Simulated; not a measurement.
**KTaO3: a jump into a vacancy on the O sites**

This session takes KTaO3 and sets out to estimate the barrier for vacancy migration on the O sites.

Computed with an electronic-structure code (DFT PBE, scalar-relativistic, plane waves, PAW, unless a step's input says otherwise).

2 further runs of the same task are left out: 2 set aside as unsound or not needed.

## 1. The starting structure

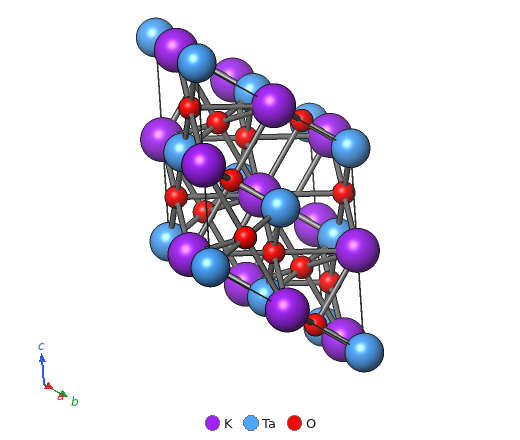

The starting structure, seen slightly off an axis (potassium purple, tantalum blue, oxygen red). Atoms on the faces are drawn again on the opposite ones.

The input asks for a charge of +2 e on the cell.

As a file:

```xyz
19
Lattice="-4.0244 4.0244 4.0244 4.0244 -4.0244 4.0244 4.0244 4.0244 -4.0244" Properties=species:S:1:pos:R:3 pbc="T T T"
K     2.0122    2.0122    2.0122
K     2.0122    2.0122   -2.0122
K     2.0122   -2.0122    2.0122
K    -2.0122    2.0122    2.0122
Ta    0.0000    4.0244    0.0000
Ta    4.0244    0.0000    0.0000
Ta    0.0000    0.0000    0.0000
Ta    0.0000    0.0000    4.0244
O     2.0122    4.0244    0.0000
O     2.0122    0.0000    4.0244
O     2.0122    0.0000    0.0000
O     0.0000    2.0122    4.0244
O     0.0000    2.0122    0.0000
O     4.0244    2.0122    0.0000
O     0.0000    6.0366    0.0000
O     0.0000    4.0244    2.0122
O     4.0244    0.0000    2.0122
O     0.0000    0.0000    2.0122
O     0.0000    0.0000    6.0366
```

It is built from the cell relaxed beforehand with the same method (13.04 Å³/atom).

## 2. Setting up the jump

The supercell lacks one O atom, at fractional position (0.000, 0.750, 0.750), and holds 19 atoms and a charge of +2 e on a uniform background. Atom 12 (O), 2.85 Å away, is to jump into the empty site. The cell is fixed.

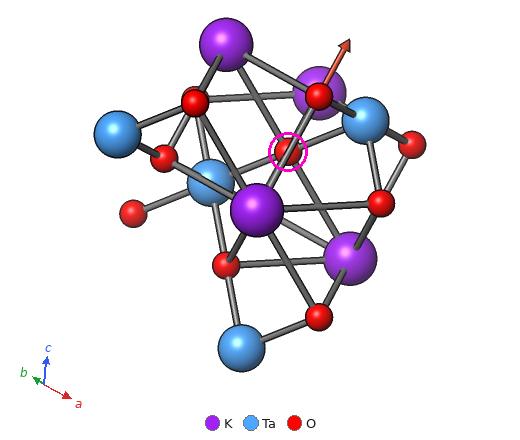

The start: atom 12 is ringed, and the arrow points to the vacancy. Each atom of the cell is drawn once, at one copy chosen for all pictures, so bonds across the cell's faces may be missing.

## 3. Relaxing around the vacancy

input.yaml

```yaml
crystal:
  lattice:
    - [-4.0243806571, 4.0243806571, 4.0243806571]
    - [4.0243806571, -4.0243806571, 4.0243806571]
    - [4.0243806571, 4.0243806571, -4.0243806571]
  atoms:
    - { symbol: K, position: [0.5, 0.5, 0.5] }
    - { symbol: K, position: [0.0, 0.0, 0.5] }
    - { symbol: K, position: [0.0, 0.5, 0.0] }
    - { symbol: K, position: [0.5, 0.0, 0.0] }
    - { symbol: Ta, position: [0.5, 0.0, 0.5] }
    - { symbol: Ta, position: [0.0, 0.5, 0.5] }
    - { symbol: Ta, position: [0.0, 0.0, 0.0] }
    - { symbol: Ta, position: [0.5, 0.5, 0.0] }
    - { symbol: O, position: [0.5, 0.25, 0.75] }
    - { symbol: O, position: [0.5, 0.75, 0.25] }
    - { symbol: O, position: [0.0, 0.25, 0.25] }
    - { symbol: O, position: [0.75, 0.5, 0.25] }
    - { symbol: O, position: [0.25, 0.0, 0.25] }
    - { symbol: O, position: [0.25, 0.5, 0.75] }
    - { symbol: O, position: [0.75, 0.0, 0.75] }
    - { symbol: O, position: [0.75, 0.25, 0.5] }
    - { symbol: O, position: [0.25, 0.75, 0.5] }
    - { symbol: O, position: [0.25, 0.25, 0.0] }
    - { symbol: O, position: [0.75, 0.75, 0.0] }
total_charge: 2
basis:
  ecutwfc: 420
kpoints:
  mp_grid: { grid: [4, 4, 4] }
hamiltonian:
  xc: pbe
scf:
  occupations: { method: gaussian, width: 0.05 }
output:
  forces: true
  stress: true
  eigenvalues: true
  write_density: true
  write_potential: true
  elf: true
  volumetric_format: npy
relax:
  adjacent_minimum: "off"
  f_tol: 0.02
  max_steps: 50
```

Launch:

```sh
$ dft run input.yaml --threads 4 --pin off --max-ram 9216MiB --backend cpu --events-out ev --progress --plain --runs-dir out
```

Standard output, shortened:

```text
Warning: output.stress: scf.convergence.dr2_threshold = 1e-7 eV (the SCF's general default) is looser than the 1.9e-9 eV advised for a printed stress (1e-10 eV for each atom of the cell: 19). What an SCF threshold leaves in a stress goes as its square root, and in the free energy as the [...]
Warning: RAYON_NUM_THREADS=4 ignored (pool sized by the plan → 4); use --threads N
[...]
Pseudopotentials: kind: paw
Pseudopotential: K, paw, valence charge 9, recommended cutoff 420 eV (normal), K.paw
Pseudopotential: Ta, paw, valence charge 13, recommended cutoff 420 eV (normal), Ta.paw
Pseudopotential: O, paw, valence charge 6, recommended cutoff 420 eV (normal), O.paw
Functional definition: PBE
[...]
Crystal: 19 atoms, lattice volume = 260.710 Å³
[...]
    - { symbol: O, position: [0.49999999999999994, 0.24999999999999997, 0.7499999999999999] }
    - { symbol: O, position: [0.49999999999999994, 0.7499999999999999, 0.24999999999999997] }
    - { symbol: O, position: [2.020563407513473e-19, 0.24999999999999997, 0.24999999999999997] }
    - { symbol: O, position: [0.7554535049469993, 0.5123870792579177, 0.26784058420491696] }
    - { symbol: O, position: [0.2445464950530007, -0.012387079257917722, 0.23215941579508298] }
    - { symbol: O, position: [0.2445464950530007, 0.5123870792579177, 0.7569335743109185] }
    - { symbol: O, position: [0.7554535049469991, -0.01238707925791772, 0.7430664256890814] }
    - { symbol: O, position: [0.7554535049469993, 0.26784058420491696, 0.5123870792579177] }
    - { symbol: O, position: [0.2445464950530007, 0.7569335743109185, 0.5123870792579177] }
    - { symbol: O, position: [0.2445464950530007, 0.23215941579508298, -0.01238707925791772] }
    - { symbol: O, position: [0.7554535049469991, 0.7430664256890814, -0.01238707925791772] }
```

It took 47 s on 4 threads of Arm Neoverse V2, shared host; peak memory 0.99 GiB.

The steps of the relaxation:

| step | E - E(step 1) (eV/cell) | largest force component (eV/Å) |
| --- | --- | --- |
| 1 | 0.0000 | 5.8716 |
| 2 | -0.8943 | 3.2981 |
| 3 | -1.4632 | 0.2026 |
| 4 | -1.5088 | 0.2507 |
| 5 | -1.5157 | 0.0555 |
| 6 | -1.5161 | 0.0045 |

Step 1 is the start.

Axes a, b and c in the maps are those of this run's conventional cell (a, b, c = 8.049, 8.049, 8.049 Å).

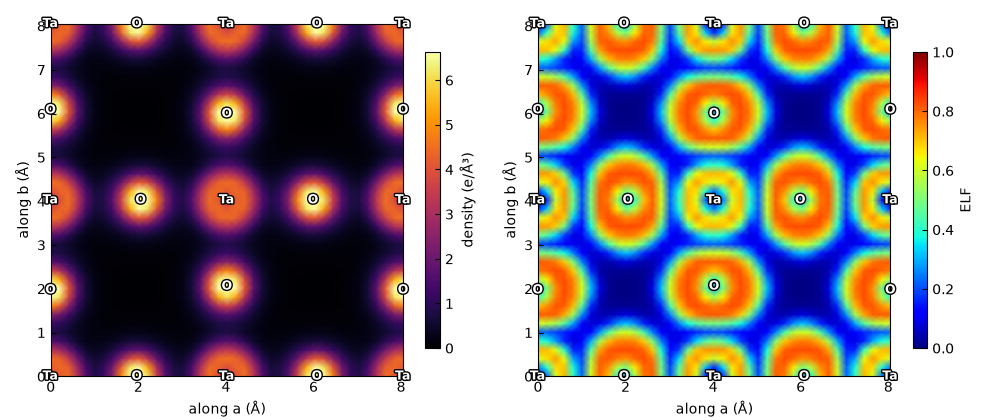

Density (left) and ELF (right) in a lattice plane of the grid's cell (edges 8.05 and 8.05 Å, at 0.000 of the third edge), which holds Ta and O. Only atoms in the plane are labelled; the density scale stops at 6.63 e/Å³. Both are smooth fields of the valence electrons: close to the nuclei they are not physical.

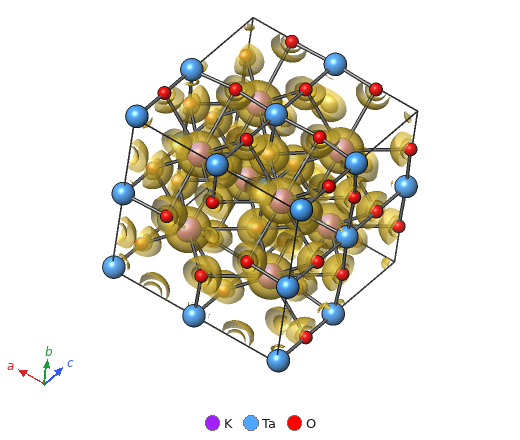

Surface of ELF = 0.77, drawn in one cell.

Maxima of ELF outside the ion cores: 0.84 in the shell around O, 0.6 Å from O; 0.83 beside O, off the lines to its neighbours, 0.6 Å from O.

## 4. The atom set half-way, relaxed in that symmetry

input.yaml, as its differences from that of step 3:

```diff
@@ -17,3 +17,3 @@
     - { symbol: O, position: [0.0, 0.25, 0.25] }
-    - { symbol: O, position: [0.75, 0.5, 0.25] }
+    - { symbol: O, position: [0.875, 0.625, 0.5] }
     - { symbol: O, position: [0.25, 0.0, 0.25] }
@@ -45,2 +45,3 @@
   f_tol: 0.02
-  max_steps: 50
+  max_steps: 60
+  escape_saddle: false
```

Launch:

```sh
$ dft run input.yaml --threads 4 --pin off --max-ram 9216MiB --backend cpu --events-out ev --progress --plain --runs-dir out
```

Standard output:

```text
Warning: output.stress: scf.convergence.dr2_threshold = 1e-7 eV (the SCF's general default) is looser than the 1.9e-9 eV advised for a printed stress (1e-10 eV for each atom of the cell: 19). What an SCF threshold leaves in a stress goes as its square root, and in the free energy as the threshold itself, and one threshold admits the most on a small cell: of the crystals measured, under no hybrid functional and no lock of the moments, on runs that ended without the residual-converged pass, on stresses that held no estimate of that error, the worst erred by over 100 MPa in a component at 1e-7 eV an atom and by under 5 at 1e-10. Every solve of this run answers to scf.convergence.dr2_threshold, and the tensor of one is reported: a single SCF on the reported geometry and on this run's grids (its basis.xc_grid and basis.ecutrho_ratio typed), with scf.convergence.dr2_threshold at 1.9e-9 eV or tighter, prints it and tightens no other solve. Else set scf.convergence.dr2_threshold to 1.9e-9 eV or tighter. The threshold is an SCF's pass mark: one that does not reach it within its budget of iterations ends unconverged, or closes short of it on a stop that the run arms, and scf.convergence.dr2_threshold's page says what that costs each kind of run
Warning: RAYON_NUM_THREADS=4 ignored (pool sized by the plan → 4); use --threads N
Engine: dft, aarch64-unknown-linux-gnu
[... 5 set-up lines as earlier in the session ...]
  parameter kappa = 0.804
  parameter beta = 0.06672455060314922
  exchange = pbe_x(kappa = kappa, mu = beta*pi^2/3)
  correlation = pbe_c(beta = beta)
Crystal: 19 atoms, lattice volume = 260.710 Å³
Basis set: ecut = 420 eV, 5089 PW (Γ), exchange–correlation on 96×96×96 points (8 copies of the dense FFT grid, shifted against one another)
Bands: 95, of which v1, the nominal top of the filled ones, is band 76 counted from 1 (75 counted from 0)
Symmetry: 4 space group operations
Space group: Fmm2 (ITA 42), of the structure as read, at distance tolerance 6.4e-5 Å
k-points: 18 of 64 (time reversal used)
Non-local potential: K, projectors of the file, l = 0: 3, l = 1: 2, l = 2: 2
Non-local potential: Ta, projectors of the file, l = 0: 3, l = 1: 2, l = 2: 2, l = 3: 1
Non-local potential: O, projectors of the file, l = 0: 2, l = 1: 2, l = 2: 1
PAW form: soft (Blöchl's): semilocal exchange-correlation on the pseudo side does not see the compensation charge
PAW one-centre angular grid: K, 110 points (default); XC on 64 Gauss nodes
PAW one-centre angular grid: Ta, 590 points (default); XC on 64 Gauss nodes
PAW one-centre angular grid: O, 110 points (default); XC on 64 Gauss nodes
Initial density: superposition of atomic densities (neutral atoms scaled as one to the charged cell's electrons: chi_scale 0, normalization atom), corrected by the library's trained network
Initial wavefunctions: pseudopotential atomic-orbital guess
Functional: x = pbe(κ = 0.804, μ = 0.2195149727645171), c = pbe(β = 0.06672455060314922)
SCF iter   1: F=—  HF=-52155.874297 eV  |F-HF|=—  |Δ(HF+E_count)|=         —  Δρ=3.02e-2  dr2=2.78e0  ethr=1.77e-3  ⟨swp⟩=6.1  Hψ=7112  notcnv=0  defer=12
preconditioner: auto → Resta (q_TF=auto, 2.494 Å⁻¹)  ε∞=4.8  [insulator: Δε(μ)=2.486 eV  Ē_g=12.487 eV  σ=0.050 eV  W_gap=1.00  n_scr=78 (ndim 8)  ℏωp=24.3 eV  f_vac=0.015  D(μ)=0.00/eV (n_scr^D=0)  ε∞_Penn≈4.8]
SCF iter   2: F=—  HF=-52155.209483 eV  |F-HF|=—  |Δ(HF+E_count)|=   6.65e-1  Δρ=1.22e-2  dr2=5.71e-1  ethr=1.77e-3  ⟨swp⟩=2.0  Hψ=2683  notcnv=0  defer=233
SCF iter   3: F=—  HF=-52155.080285 eV  |F-HF|=—  |Δ(HF+E_count)|=   1.29e-1  Δρ=6.59e-3  dr2=2.24e-1  ethr=3.76e-4  ⟨swp⟩=2.0  Hψ=2255  notcnv=0  defer=233
SCF iter   4: F=—  HF=-52155.032453 eV  |F-HF|=—  |Δ(HF+E_count)|=   4.78e-2  Δρ=2.56e-3  dr2=2.33e-2  ethr=1.47e-4  ⟨swp⟩=2.5  Hψ=2741  notcnv=0  defer=233
SCF iter   5: F=—  HF=-52155.034505 eV  |F-HF|=—  |Δ(HF+E_count)|=   2.05e-3  Δρ=1.76e-3  dr2=8.55e-3  ethr=1.53e-5  ⟨swp⟩=2.3  Hψ=3385  notcnv=0  defer=218
SCF iter   6: F=—  HF=-52155.033989 eV  |F-HF|=—  |Δ(HF+E_count)|=   5.16e-4  Δρ=5.29e-4  dr2=7.53e-4  ethr=5.62e-6  ⟨swp⟩=2.0  Hψ=2524  notcnv=0  defer=218
SCF iter   7: F=—  HF=-52155.034352 eV  |F-HF|=—  |Δ(HF+E_count)|=   3.63e-4  Δρ=3.35e-4  dr2=2.64e-4  ethr=4.96e-7  ⟨swp⟩=2.0  Hψ=2500  notcnv=0  defer=218
SCF iter   8: F=—  HF=-52155.034394 eV  |F-HF|=—  |Δ(HF+E_count)|=   4.25e-5  Δρ=8.81e-5  dr2=1.78e-5  ethr=1.74e-7  ⟨swp⟩=2.0  Hψ=2499  notcnv=0  defer=218
SCF iter   9: F=-52155.034408 eV  HF=-52155.034408 eV  |F-HF|=5.77e-7  |Δ(HF+E_count)|=   1.41e-5  Δρ=3.53e-5  dr2=3.20e-6  ethr=6.58e-9  ⟨swp⟩=18.1  Hψ=15132  notcnv=0
SCF 1 converged in 9 iterations: F = -52155.034408 eV  dr2 = 3.20e-6
  Residual-converged pass: ⟨swp⟩=1.0  Hψ=1782  notcnv=0  max |occ|·‖R‖ = 7.1e-9 eV (tolerance 1.0e-8 eV)  dr2=3.20e-6  dr2_onsite=1.90e-7  max |Δocc| = 3.4e-202
relax step   1: F+E_penalty+E_count = -52155.03440784 eV  Δ(F+E_penalty+E_count) = +0.000e0 eV  max|allowed force component| = 2.846e1 eV/Å  Δτ_max = 0.0000 Å  (9 SCF iters, dr2 threshold 1.00e-5 eV, accepted)
[... from here on, the SCF cycles and remarks between the steps are left out ...]
relax step   2: F+E_penalty+E_count = -52161.28465843 eV  Δ(F+E_penalty+E_count) = -6.250e0 eV  max|allowed force component| = 3.607e0 eV/Å  Δτ_max = 0.1989 Å  (8 SCF iters, dr2 threshold 1.00e-4 eV, accepted)
relax step   3: F+E_penalty+E_count = -52161.80488720 eV  Δ(F+E_penalty+E_count) = -5.202e-1 eV  max|allowed force component| = 1.730e0 eV/Å  Δτ_max = 0.1950 Å  (8 SCF iters, dr2 threshold 1.00e-4 eV, accepted)
relax step   4: F+E_penalty+E_count = -52161.93613130 eV  Δ(F+E_penalty+E_count) = -1.312e-1 eV  max|allowed force component| = 4.530e-1 eV/Å  Δτ_max = 0.0816 Å  (6 SCF iters, dr2 threshold 1.00e-4 eV, accepted)
relax step   5: F+E_penalty+E_count = -52161.95883994 eV  Δ(F+E_penalty+E_count) = -2.271e-2 eV  max|allowed force component| = 1.689e-1 eV/Å  Δτ_max = 0.0388 Å  (6 SCF iters, dr2 threshold 1.41e-5 eV, accepted)
relax step   6: F+E_penalty+E_count = -52161.97607866 eV  Δ(F+E_penalty+E_count) = -1.724e-2 eV  max|allowed force component| = 6.483e-2 eV/Å  Δτ_max = 0.0655 Å  (7 SCF iters, dr2 threshold 1.96e-6 eV, accepted)
relax step   7: F+E_penalty+E_count = -52161.97814116 eV  Δ(F+E_penalty+E_count) = -2.063e-3 eV  max|allowed force component| = 1.440e-2 eV/Å  Δτ_max = 0.0166 Å  (7 SCF iters, dr2 threshold 5.84e-7 eV, accepted)
relax step   8: F+E_penalty+E_count = -52161.97814116 eV  Δ(F+E_penalty+E_count) = -1.281e-9 eV  max|allowed force component| = 1.442e-2 eV/Å  Δτ_max = 0.0000 Å  (2 SCF iters, accepted)
SCF converged after 2 iterations
Free energy (F): -52161.978141 eV
Harris-Foulkes:  -52161.978141 eV  (|F-HF|=2.87e-8)
Internal energy: -52161.978141 eV  (E = F + TS)
E sigma→0 (E₀):  -52161.978141 eV
Fermi energy:    9.266846 eV
--- Per-component energies (eV) ---
  E_band       = -1131.295485
  E_kinetic    = 4368.731902
  E_local      = -9106.021900  (includes V_loc(G=0)·N_el)
  E_nonlocal   = 632.191019
  E_hartree    = 3209.208760
  E_xc         = -2208.185296
  E_vxc        = -2487.727796  (∫ρ·V_xc dr)
  E_paw        = -38449.779825  (= ΣΔE_a)
  E_vpaw       = -956.913132  (= ΣTr[D̂ρ^β])
  E_aug_tail   = 0.027456  (compensation charges beyond the density's cutoff)
  E_ewald      = -10608.150256
  E_smearing   = -0.000000  (= −TS)
  E_closure    = -0.000000  (closes the sum)
  E_deformation_potential = 35.699457  (in the stress; not in F)
  Σ components = -52161.978141   (vs F -52161.978141, Δ=0.00e0)
--- Forces (eV/Å), atoms counted from 1 ---
  atom   1  K     -0.00822650     0.00822650     0.00635230
  atom   2  K     -0.00822650     0.00822650    -0.00635230
  atom   3  K      0.00176483    -0.00176483     0.00000000
  atom   4  K      0.00176483    -0.00176483    -0.00000000
  atom   5  Ta    -0.00458673     0.00458673     0.00000000
  atom   6  Ta     0.00294597    -0.00294597     0.00000000
  atom   7  Ta     0.00370854    -0.01441575     0.00000000
  atom   8  Ta     0.01441575    -0.00370854     0.00000000
  atom   9  O     -0.00984926    -0.00898710     0.00000000
  atom  10  O      0.01160386     0.00413692     0.00000000
  atom  11  O     -0.00713931    -0.00116851     0.00000000
  atom  12  O      0.00475335    -0.00475335     0.00000000
  atom  13  O      0.00898710     0.00984926     0.00000000
  atom  14  O      0.00116851     0.00713931     0.00000000
  atom  15  O     -0.00413692    -0.01160386     0.00000000
  atom  16  O      0.00043084    -0.00043084     0.01426984
  atom  17  O      0.00043084    -0.00043084    -0.01426984
  atom  18  O     -0.00491138     0.00491138     0.00000000
  atom  19  O     -0.00491138     0.00491138     0.00000000
  max |Σ_I F_I| component: 1.36e-5 eV/Å
--- Stress (GPa, compression-positive) ---
        9.675514      -0.446213       0.000000
       -0.446213       9.675514       0.000000
        0.000000       0.000000       3.530019
  P = ⅓ Tr σ = 7.6270 GPa (76.270 kbar)
--- Band table (eV; the first three rows and the last of 18) ---
  k-point 0: bands = ["-59.7301", "-59.7298", "-59.4445", "-59.2170", "-26.5262", "-26.5246", "-26.2077", "-26.2074", "-26.1918", "-26.1193", "-26.0308", "-25.9719", "-25.9314", "-25.9173", "-25.8873", "-25.6987", "-18.9643", "-18.9444", "-18.5583", "-18.5347", "-9.7825", "-9.5579", "-8.9908", "-8.6944", "-8.6157", "-8.4316", "-7.9055", "-7.9013", "-7.7655", "-7.7221", "-7.5432", "-2.6964", "-2.5882", "-2.5493", "-2.4896", "-2.4765", "-2.4339", "-2.1967", "-2.1929", "-2.1768", "-2.1172", "-2.1065", "-2.0455", "2.7140", "2.8767", "2.8819", "2.9657", "3.1075", "3.1552", "3.7305", "3.8304", "3.8517", "4.5156", "4.9264", "4.9827", "5.1298", "5.3218", "5.6465", "5.7945", "5.8679", "5.9583", "6.0046", "6.2390", "6.6273", "6.7384", "6.8521", "6.8749", "6.9469", "6.9663", "7.0571", "7.1676", "7.2464", "7.3283", "7.3940", "7.7154", "8.0805", "10.4532", "11.0877", "11.2299", "11.4848", "12.2947", "12.4800", "12.8369", "12.8747", "13.4240", "13.5156", "13.5706", "14.1083", "14.1676", "14.3213", "14.8123", "14.9540", "15.0524", "15.2434", "15.6221"]
[... 3 lines left out ...]
--- Relaxed structure (8 steps of the walk, 8 accepted, 0 SCFs on fresh bases) ---
  F+E_penalty+E_count = -52161.97814116 eV   max|allowed force component| = 1.442e-2 eV/Å
  atoms:
    - { symbol: K, position: [0.49024088645330804, 0.49130755614920396, 0.49999999999999994] }
    - { symbol: K, position: [0.008692443850795983, 0.0097591135466919, 0.49999999999999994] }
    - { symbol: K, position: [-0.004379431333279976, 0.5043794313332799, 0.0] }
    - { symbol: K, position: [0.4956205686667199, 0.004379431333280032, 0.0] }
    - { symbol: Ta, position: [0.49577554353918707, 0.004224456460812995, 0.5000000000000001] }
    - { symbol: Ta, position: [0.013328270671269618, 0.4866717293287304, 0.5] }
    - { symbol: Ta, position: [-0.009747134140526012, 0.01675561775301718, 0.007008483612491168] }
    - { symbol: Ta, position: [0.48324438224698274, 0.509747134140526, -0.007008483612491168] }
    - { symbol: O, position: [0.5100048665002005, 0.25015562034111416, 0.7601604868413147] }
    - { symbol: O, position: [0.5102876272010967, 0.7414188306791933, 0.25170645788029006] }
    - { symbol: O, position: [-0.02557624999018497, 0.24816734421863543, 0.22259109422845047] }
    - { symbol: O, position: [0.8563312897781294, 0.6436687102218704, 0.5] }
    - { symbol: O, position: [0.24984437965888576, -0.010004866500200552, 0.2398395131586852] }
    - { symbol: O, position: [0.2518326557813645, 0.525576249990185, 0.7774089057715495] }
    - { symbol: O, position: [0.7585811693208068, -0.010287627201096687, 0.7482935421197101] }
    - { symbol: O, position: [0.7608350383049034, 0.23713310422906103, 0.5000000000000001] }
    - { symbol: O, position: [0.2628668957709389, 0.7391649616950966, 0.49999999999999994] }
    - { symbol: O, position: [0.25860839885970077, 0.24139160114029917, 0.0] }
    - { symbol: O, position: [0.7586083988597008, 0.7413916011402992, 0.0] }
```

Wall time 1.9 min (4 threads of Arm Neoverse V2, shared host); peak memory 1 GiB.

Relaxation path:

| step | E - E(step 1) (eV/cell) | largest force component (eV/Å) |
| --- | --- | --- |
| 1 | 0.0000 | 28.4589 |
| 2 | -6.2502 | 3.6068 |
| 3 | -6.7705 | 1.7305 |
| 4 | -6.9017 | 0.4530 |
| 5 | -6.9244 | 0.1689 |
| 6 | -6.9417 | 0.0648 |
| 7 | -6.9437 | 0.0144 |
| 8 | -6.9437 | 0.0144 |

Step 1 is the start.

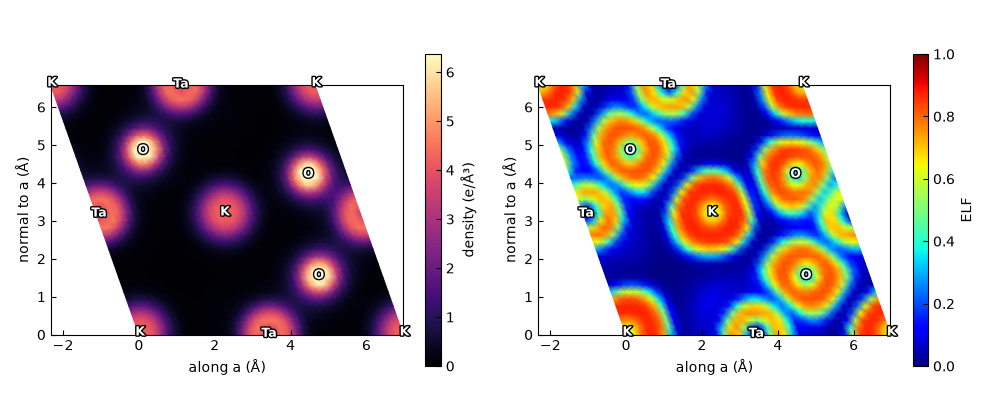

Density (left) and ELF (right) in a lattice plane of the grid's cell (edges 6.97 and 6.97 Å, at 0.500 of the third edge), which holds K and Ta and O. Only atoms in the plane are labelled; the density scale stops at 6.37 e/Å³. Both are smooth fields of the valence electrons: close to the nuclei they are not physical.

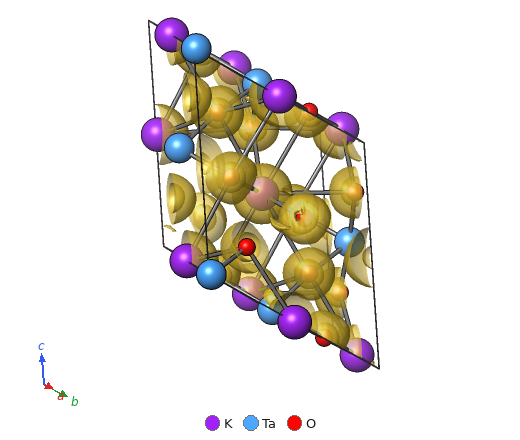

Surface of ELF = 0.78, drawn in one cell.

Outside the cores ELF peaks at 0.87 beside O, off the lines to its neighbours, 0.6 Å from O; 0.84 in the shell around O, 0.6 Å from O.

[end of part 1 of 3]
